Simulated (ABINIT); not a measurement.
System: CSO, space group R3m (No. 160).

Structure:
```
CELL_PARAMETERS angstrom
3.29399 1.90179 2.02352
-3.29399 1.90179 2.02352
0.00000 -3.80357 2.02352
ATOMIC_POSITIONS crystal
S 0.54100 0.54100 0.54100
O 0.99149 0.99149 0.99149
C 0.79770 0.79770 0.79770
```

Method: Born effective charges by linear response at the zone centre, in units of the proton charge, Cartesian axes of the given cell; plane-wave DFT, no spin polarisation (ABINIT 10.8.3). Level: PBEsol.

```tsv
setting	value
k mesh	6×6×6
occupations	fixed
potentials	PseudoDojo NC SR PBEsol v0.4.1 standard
wave cutoff	1007 eV
program settings	cutoff over hint 0.88
```

Describe the result: the mean Born effective charge of each atom. The cases: S; O; C.

The largest in size is that of C, 1.16 e, and the charges add up to 0.00 e. C is the most anisotropic: its diagonal components run from 0.12 to 3.25 e.

```tsv
atom	mean Born effective charge (e)	Born charge xx (e)	Born charge zz (e)
S	-0.29	0.061	-0.979
O	-0.88	-0.183	-2.269
C	1.16	0.123	3.248
```

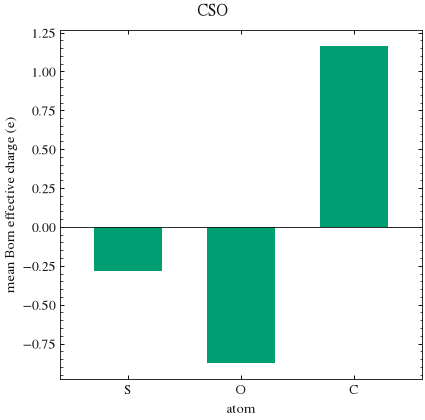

Time and hardware: the ABINIT run behind this (3 atoms in its input) needed 3.3 min of wall time on 4 MPI ranks of Intel Xeon Platinum 8375C (Ice Lake). The host was shared with other jobs.
